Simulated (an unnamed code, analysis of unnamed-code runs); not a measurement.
# A defect in a sheet: Sc_Sn in monolayer SnS2

Question: what does Sc_Sn cost in monolayer SnS2, which spin state does it take, and where do its states lie against the vacuum level? Model: a cell of 27 host atoms with 1 Sn taken out and 1 Sc put in, with vacuum above and below.

Method: plane-wave PAW DFT, LDA; supercells relaxed in a periodic cell with vacuum, the primitive cell and the final single points with the Coulomb interaction cut along the normal, in the unnamed code.

## Step 1: Starting point

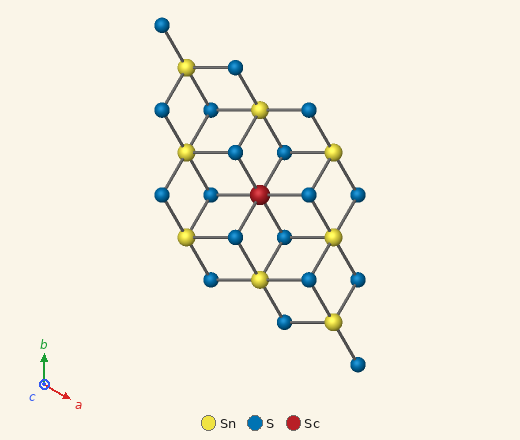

The cell as given, from above (tin yellow, sulfur blue, scandium red).

The cell holds 27 atoms: 8 Sn, 18 S and 1 Sc. Cell: a = 10.851 Å, b = 10.851 Å, c = 33.000 Å, α = 90.0°, β = 90.0°, γ = 120.0°. It derives from SnS2 (SnS2 monolayer (from P6_3mc)), repeated 3×3×1. Vacuum lies along c. Nearest the centre at fractional (0.667, 0.667, 0.500): Sc13 at 0.00 Å, S27 at 2.55 Å, S26 at 2.55 Å, S18 at 2.55 Å, S23 at 2.55 Å, S15 at 2.55 Å, S14 at 2.55 Å, Sn25 at 3.62 Å.

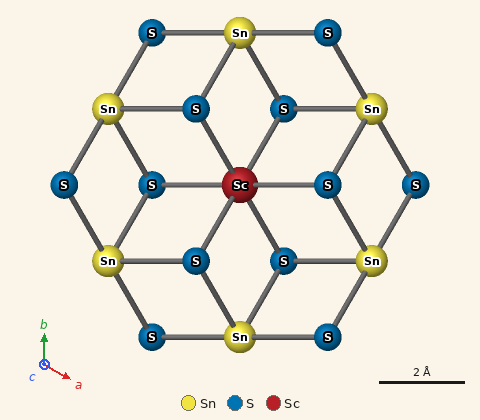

The atoms within 5 Å of the centre.

Structure file:

```xyz
27
Lattice="10.8513 0.0000 0.0000 -5.4256 9.3975 0.0000 0.0000 0.0000 33.0000" Properties=species:S:1:pos:R:3
Sn    1.8085    3.1325   16.5000
S     0.0000    2.0883   15.0321
S     1.8085    1.0442   17.9679
Sn    0.0000    6.2650   16.5000
S    -1.8085    5.2208   15.0321
S     0.0000    4.1767   17.9679
Sn   -1.8085    9.3975   16.5000
S    -3.6171    8.3533   15.0321
S    -1.8085    7.3092   17.9679
Sn    5.4256    3.1325   16.5000
S     3.6171    2.0883   15.0321
S     5.4256    1.0442   17.9679
Sc    3.6171    6.2650   16.5000
S     1.8086    5.2208   15.0321
S     3.6171    4.1767   17.9679
Sn    1.8086    9.3975   16.5000
S     0.0000    8.3533   15.0321
S     1.8086    7.3092   17.9679
Sn    9.0427    3.1325   16.5000
S     7.2342    2.0883   15.0321
S     9.0427    1.0442   17.9679
Sn    7.2342    6.2650   16.5000
S     5.4256    5.2208   15.0321
S     7.2342    4.1767   17.9679
Sn    5.4256    9.3975   16.5000
S     3.6171    8.3533   15.0321
S     5.4256    7.3092   17.9679
```

The cell's shortest repeat is 10.9 Å.

## Step 2: The perfect sheet

One layer is cut from the bulk crystal and relaxed, atoms and in-plane cell, with the Coulomb interaction cut along the normal so that the layer doesn't feel its images.

The input, cell/input.yaml:

```yaml
crystal:
  lattice:
    - [3.675847, 0.0, 0.0]
    - [-1.837923, 3.183377, 0.0]
    - [0.0, 0.0, 26.922064]
  atoms:
    - { symbol: Sn, position: [1.0, 1.0, 0.4999935] }
    - { symbol: S, position: [0.3333333, 0.6666667, 0.4457311] }
    - { symbol: S, position: [0.6666667, 0.3333333, 0.5542689] }
  periodic: [true, true, false]
basis:
  ecutwfc: 420
  xc_grid: 2
hamiltonian:
  xc: lda
kpoints:
  mp_grid: { grid: [10, 10, 1] }
scf:
  occupations: { method: fermi_dirac, width: 0.02 }
  max_iter: 80
relax:
  f_tol: 0.005
  max_steps: 60
  cell: {}
output:
  forces: true
checkpoint:
  write: "../cell.run"
  compress: false
  write_wavefunctions: false
  write_every: 100000
```

On the command line:

```sh
$ dft run input.yaml --threads 4 --pin off --max-ram 10362MiB --backend cpu --events-out ev --progress --plain --runs-dir out
```

Numbers of over 12 decimals in the logs are rounded to 6 here.

The log of the run:

```text
[... repeated set-up lines and file paths are left out, and long positions are rounded to six places ...]
Warning: crystal.periodic: the lattice vector that does not repeat stood 0.000° off the slab's normal, 26.922 Å along it as the deck builds it. [...]
Warning: the atoms were moved onto the symmetric positions of the space group found under crystal.symmetry.tolerance 1.0e-5 (fractional; [...]
crystal.periodic: the lattice vector that does not repeat stood 0.000° off the slab's normal, 26.922 Å along it as the deck builds it. [...]
Engine: dft, x86_64-unknown-linux-gnu
Pseudopotentials: kind: paw
Pseudopotential: Sn, paw, valence charge 14, recommended cutoff 420 eV (normal), Sn.paw
Pseudopotential: S, paw, valence charge 6, recommended cutoff 420 eV (normal), S.paw
Functional definition: SPW92
  exchange = slater_x
  correlation = pw_c
Crystal: 3 atoms, lattice volume = 346.884 Å³
Basis set: ecut = 420 eV, 6759 PW (Γ), exchange–correlation on 50×50×400 points (8 copies of the dense FFT grid, shifted against one another)
Bands: 17, of which v1, the nominal top of the filled ones, is band 13 counted from 1 (12 counted from 0)
Symmetry: 12 space group operations
Space group: P-3m1 (ITA 164), of the structure as read, at distance tolerance 7.0e-5 Å
k-points: 14 of 100
Non-local potential: Sn, projectors of the file, l = 0: 2, l = 1: 2, l = 2: 2, l = 3: 2
Non-local potential: S, projectors of the file, l = 0: 2, l = 1: 2, l = 2: 2
PAW form: soft (Blöchl's): semilocal exchange-correlation on the pseudo side does not see the compensation charge
PAW frozen core: Sn, regenerated for the run's functional, and the local potential with it (the file was generated under x = pbe(κ = 0.804, μ = 0.219515), c = pbe(β = 0.066725))
PAW frozen core: S, regenerated for the run's functional, and the local potential with it (the file was generated under x = pbe(κ = 0.804, μ = 0.219515), c = pbe(β = 0.066725))
PAW one-centre angular grid: Sn, 590 points (default); XC on 64 Gauss nodes
PAW one-centre angular grid: S, 110 points (default); XC on 64 Gauss nodes
Initial density: superposition of atomic densities (neutral atoms: chi_scale 0, normalization atom), corrected by the library's trained network
Initial wavefunctions: pseudopotential atomic-orbital guess
Functional: x = slater, c = lda
SCF iter   1: F=—  HF=-7619.671017 eV  |F-HF|=—  |Δ(HF+E_count)|=         —  Δρ=3.51e-3  dr2=4.35e-2  ethr=1.77e-3  ⟨swp⟩=16.9  Hψ=2483  notcnv=0
preconditioner: auto → none  [insulator: Δε(μ)=1.416 eV  Ē_g=15.824 eV  σ=0.020 eV  W_gap=1.00  n_scr=16 (ndim 8)  ℏωp=10.2 eV  f_vac=0.772  D(μ)=0.00/eV (n_scr^D=0)  ε∞_Penn≈1.4]
[...]
relax step   1: F+E_penalty+E_count = -7619.65729672 eV  Δ(F+E_penalty+E_count) = +0.000e0 eV  max|allowed force component| = 1.544e-1 eV/Å  Δτ_max = 0.0000 Å  P = -1.725 N/m  Ω = 346.884 Å³  fix = [c, alpha, beta]  reactions: c +0.000 N/m  (7 SCF iters, dr2 threshold 1.00e-7 eV, accepted)
[...]
relax step   2: F+E_penalty+E_count = -7619.67693552 eV  Δ(F+E_penalty+E_count) = -1.964e-2 eV  max|allowed force component| = 4.596e-2 eV/Å  Δτ_max = 0.0006 Å  P = -0.080 N/m  Ω = 337.052 Å³  energy of the carried Pulay correction = +5.520e-4 eV  fix = [c, alpha, beta]  reactions: c -0.000 N/m  (6 SCF iters, dr2 threshold 3.00e-7 eV, accepted)
[...]
relax step   5: F+E_penalty+E_count = -7619.67678339 eV  Δ(F+E_penalty+E_count) = +6.096e-4 eV  max|allowed force component| = 1.233e-3 eV/Å  Δτ_max = 0.0000 Å  P = +0.000 N/m  Ω = 335.885 Å³  fix = [c, alpha, beta]  reactions: c +0.000 N/m  stress off target by 4.34e-4 N/m on what of the cell is left free  SCF on the basis re-selected at this cell (its energy is not comparable with the rows above)  (6 SCF iters)
basis re-selected at this cell: Δ(F+E_penalty+E_count) = +6.096e-4 eV, ΔP = -0.001 N/m vs the last step (what re-selecting the basis moved, of the pressure what is left beyond the Pulay correction that the steps carried, after the strain that the cell walked [...]
SCF converged after 6 iterations
Free energy (F): -7619.676783 eV
Harris-Foulkes:  -7619.676783 eV  (|F-HF|=2.46e-11)
Internal energy: -7619.676783 eV  (E = F + TS)
E sigma→0 (E₀):  -7619.676783 eV
Fermi energy:    -6.149464 eV
--- Per-component energies (eV) ---
  E_band       = -463.887856
  E_kinetic    = 403.254009
  E_local      = -34135.794851  (includes V_loc(G=0)·N_el)
  E_nonlocal   = 33.360226
  E_hartree    = 16941.535089
  E_xc         = -569.613575
  E_vxc        = -272.146818  (∫ρ·V_xc dr)
  E_paw        = -5138.603070  (= ΣΔE_a)
  E_vpaw       = -375.630693  (= ΣTr[D̂ρ^β])
  E_aug_tail   = 0.000002  (compensation charges beyond the density's cutoff)
  E_ewald      = 14845.454093
  E_core_change = 0.731293  (= ΣΔE_core)
  E_smearing   = -0.000000  (= −TS)
  E_closure    = 0.000000  (closes the sum)
  Σ components = -7619.676783   (vs F -7619.676783, Δ=0.00e0)
--- Forces (eV/Å), atoms counted from 1 ---
  atom   1  Sn     0.00000000     0.00000000     0.00000000
  atom   2  S      0.00000000     0.00000000    -0.00123319
  atom   3  S     -0.00000000    -0.00000000     0.00123319
  max |Σ_I F_I| component: 1.85e-17 eV/Å
--- 2D stress c σ (N/m, compression-positive) ---
        0.000434      -0.000000       0.000000
       -0.000000       0.000434      -0.000000
        0.000000      -0.000000       0.000000
  P = ½ c Tr σ = 0.0004 N/m
--- Relaxed structure (4 steps of the walk, 3 accepted, 1 SCFs on fresh bases) ---
  F+E_penalty+E_count = -7619.67678339 eV   max|allowed force component| = 1.233e-3 eV/Å   (the final SCF, on the basis selected at the relaxed cell)
  cell:  # Å, volume = 335.8846 Å³
    - [3.617099, -2.8406150680734477e-7, 0]
    - [-1.808549, 3.132500, 0]
    - [0, 0, 29.644123]
  atoms:
    - { symbol: Sn, position: [1.0, 1.0, 0.454086] }
    - { symbol: S, position: [0.333333, 0.666667, 0.404568] }
    - { symbol: S, position: [0.666667, 0.333333, 0.503603] }
```

Run time: 12 s. Hardware: 4 threads of Intel Xeon Platinum 8259CL at 2.50GHz (Skylake/Cascade Lake), shared host; peak memory 0.72 GiB; 33 s of CPU time.

The in-plane vectors went from 3.676 and 3.676 Å, as in the bulk, to 3.617 and 3.617 Å; the layer is 2.94 Å thick between its outer atoms.

## Step 3: Does the sheet stay flat and symmetric?

The defect-free supercell is relaxed from atoms displaced by 0.08 Å at random. A buckling or a charge-density wave of the sheet itself would otherwise be counted to the defect.

The input, pristine.relax/input.yaml:

```yaml
crystal:
  lattice:
    - [10.851298205, -8.522e-07, 0.0]
    - [-5.4256483645, 9.3975003357, 0.0]
    - [0.0, 0.0, 15.0]
  atoms:
    - { symbol: Sn, position: [0.3333333333, 0.3333333333, 0.5] }
    - { symbol: S, position: [0.1111111111, 0.2222222222, 0.4021399882] }
    - { symbol: S, position: [0.2222222222, 0.1111111111, 0.5978600118] }
    - { symbol: Sn, position: [0.3333333333, 0.6666666667, 0.5] }
[... 17 atom lines left out ...]
    - { symbol: Sn, position: [1.0, 0.6666666667, 0.5] }
    - { symbol: S, position: [0.7777777778, 0.5555555556, 0.4021399882] }
    - { symbol: S, position: [0.8888888889, 0.4444444444, 0.5978600118] }
    - { symbol: Sn, position: [1.0, 1.0, 0.5] }
    - { symbol: S, position: [0.7777777778, 0.8888888889, 0.4021399882] }
    - { symbol: S, position: [0.8888888889, 0.7777777778, 0.5978600118] }
basis:
  ecutwfc: 420
  xc_grid: 2
hamiltonian:
  xc: lda
kpoints:
  mp_grid: { grid: [2, 2, 1] }
scf:
  occupations: { method: fermi_dirac, width: 0.01 }
  max_iter: 80
output:
  forces: true
relax:
  f_tol: 0.015
  max_steps: 100
  random_displacement: { amplitude: 0.08, seed: 8620 }
```

The log of the run:

```text
[...]
Crystal: 27 atoms, lattice volume = 1529.626 Å³
Basis set: ecut = 420 eV, 29763 PW (Γ), exchange–correlation on 150×150×216 points (8 copies of the dense FFT grid, shifted against one another)
Bands: 144, of which v1, the nominal top of the filled ones, is band 117 counted from 1 (116 counted from 0)
Symmetry: 1 space group operations
k-points: 4
[...]
SCF iter   1: F=—  HF=-68576.294221 eV  |F-HF|=—  |Δ(HF+E_count)|=         —  Δρ=4.86e-3  dr2=3.66e-1  ethr=1.77e-3  ⟨swp⟩=8.5  Hψ=2745  notcnv=0  defer=26
[...]
SCF iter   8: F=-68576.180387 eV  HF=-68576.180390 eV  |F-HF|=2.95e-6  |Δ(HF+E_count)|=   1.44e-6  Δρ=1.06e-5  dr2=3.95e-6  ethr=2.40e-9  ⟨swp⟩=5.0  Hψ=1828  notcnv=0
SCF 1 converged in 8 iterations: F = -68576.180387 eV  dr2 = 3.95e-6
[...]
- { symbol: Sn, position: [0.334356, 0.666952, 0.500605] }
    - { symbol: S, position: [0.112084, 0.555842, 0.402833] }
    - { symbol: S, position: [0.223280, 0.444738, 0.598437] }
    - { symbol: Sn, position: [0.334322, 1.000280, 0.500604] }
    - { symbol: S, position: [0.112057, 0.889131, 0.402837] }
    - { symbol: S, position: [0.223294, 0.778087, 0.598465] }
    - { symbol: Sn, position: [0.667681, 0.333623, 0.500729] }
    - { symbol: S, position: [0.445518, 0.222526, 0.402809] }
    - { symbol: S, position: [0.556492, 0.111350, 0.598492] }
    - { symbol: Sn, position: [0.667684, 0.666957, 0.500725] }
[...]
- { symbol: Sn, position: [0.667663, 1.000291, 0.500673] }
[...]
- { symbol: Sn, position: [1.001020, 0.333633, 0.500659] }
[...]
- { symbol: Sn, position: [1.001011, 0.666953, 0.500719] }
    - { symbol: S, position: [0.778795, 0.555841, 0.402902] }
    - { symbol: S, position: [0.889929, 0.444729, 0.598537] }
    - { symbol: Sn, position: [1.000993, 1.000292, 0.500670] }
    - { symbol: S, position: [0.778764, 0.889151, 0.402868] }
    - { symbol: S, position: [0.889920, 0.778097, 0.598537] }
[key lines of the parts left out:]
SCF converged after 6 iterations
Free energy (F): -68577.019424 eV
Fermi energy:    -0.939478 eV
```

Run time: 48 s. Hardware: 4 threads; peak memory 4.2 GiB.

A first try of the k-points missed the dense mesh's energy by 126 meV an atom, so the mesh was refined. At a 2×2×1 Γ-centred mesh the symmetric supercell lies within 3 meV an atom of the primitive cell's dense mesh.

It returns to the energy of the symmetric cell, so the symmetric sheet is kept as the host.

## Step 4: Band edges against the vacuum level

With the interaction cut along the normal, the potential far from the sheet is the zero of energy, so band edges and defect states of different cells share one scale, as long as a cell has no dipole along the normal.

The input, host/input.yaml:

```yaml
crystal:
  lattice:
    - [3.6170994017, -2.841e-07, 0.0]
    - [-1.8085494548, 3.1325001119, 0.0]
    - [0.0, 0.0, 33.0]
  atoms:
    - { symbol: Sn, position: [1.0, 1.0, 0.5] }
    - { symbol: S, position: [0.3333333333, 0.6666666667, 0.4555181764] }
    - { symbol: S, position: [0.6666666667, 0.3333333333, 0.5444818236] }
  periodic: [true, true, false]
basis:
  ecutwfc: 420
  xc_grid: 2
hamiltonian:
  xc: lda
kpoints:
  mp_grid: { grid: [6, 6, 1] }
  band_path: { path: [VBM, CBM], npoints: 1 }
scf:
  occupations: { method: fixed }
  max_iter: 80
output:
  forces: true
  eigenvalues: true
  write_potential: true
  volumetric_format: npy
```

The log of the run:

```text
[...]
Crystal: 3 atoms, lattice volume = 373.909 Å³
Basis set: ecut = 420 eV, 7203 PW (Γ), exchange–correlation on 50×50×450 points (8 copies of the dense FFT grid, shifted against one another)
Bands: 17, of which v1, the nominal top of the filled ones, is band 13 counted from 1 (12 counted from 0)
Symmetry: 12 space group operations
[...]
k-points: 7 of 36
[...]
SCF iter   1: F=—  HF=-7619.682174 eV  |F-HF|=—  |Δ(HF+E_count)|=         —  Δρ=3.33e-3  dr2=4.06e-2  ethr=1.77e-3  ⟨swp⟩=8.4  Hψ=768  notcnv=0  defer=13
[...]
SCF iter   7: F=-7619.668842 eV  HF=-7619.668842 eV  |F-HF|=2.16e-8  |Δ(HF+E_count)|=   2.00e-8  Δρ=2.83e-6  dr2=2.16e-8  ethr=3.85e-10  ⟨swp⟩=28.7  Hψ=1684  notcnv=0
SCF 1 converged in 7 iterations: F = -7619.668842 eV  dr2 = 2.16e-8
[...]
NSCF: frozen V_eff on 7 k-points
[...]
SCF converged after 7 iterations
Free energy (F): -7619.668842 eV
[...]
Internal energy: -7619.668842 eV  (E = F + TS)
E sigma→0 (E₀):  -7619.668842 eV
Fermi energy:    -6.885829 eV
[...]
--- Forces (eV/Å), atoms counted from 1 ---
  atom   1  Sn     0.00000000    -0.00000000     0.00000000
  atom   2  S      0.00000000     0.00000000     0.00549317
  atom   3  S      0.00000000     0.00000000    -0.00549317
  max |Σ_I F_I| component: 1.85e-17 eV/Å
--- Band table (eV; the first three rows and the last of 7) ---
[...]
[... further k-points left out ...]
```

Run time: 3.4 s. Hardware: 4 threads; peak memory 0.69 GiB.

Reading the cycles: dr2 is the Hartree energy of the density residual (eV), the measure of convergence; HF is the Harris–Foulkes estimate of the energy, which meets the free energy F at convergence.

The band edges were searched for over the zone, on the density of this mesh. The valence top lies 6.88 eV and the conduction bottom 5.42 eV below the vacuum level: a gap of 1.45 eV.

(Continued in part 2 of 3.)

[Logs are printed without paths, hosts, clocks, repeated set-up lines and the standing remarks that a program may print on its own settings, such as how far it seeks lower states.]

[Hosts, paths, dates, database ids (printed as entryN), source tags and the programs' standing remarks are cut or masked in the printed files.]

[Maps of the electrostatic potential energy from the unnamed code leave out the sawtooth potential of an applied field or a dipole correction, so their vacuum need not be flat.]
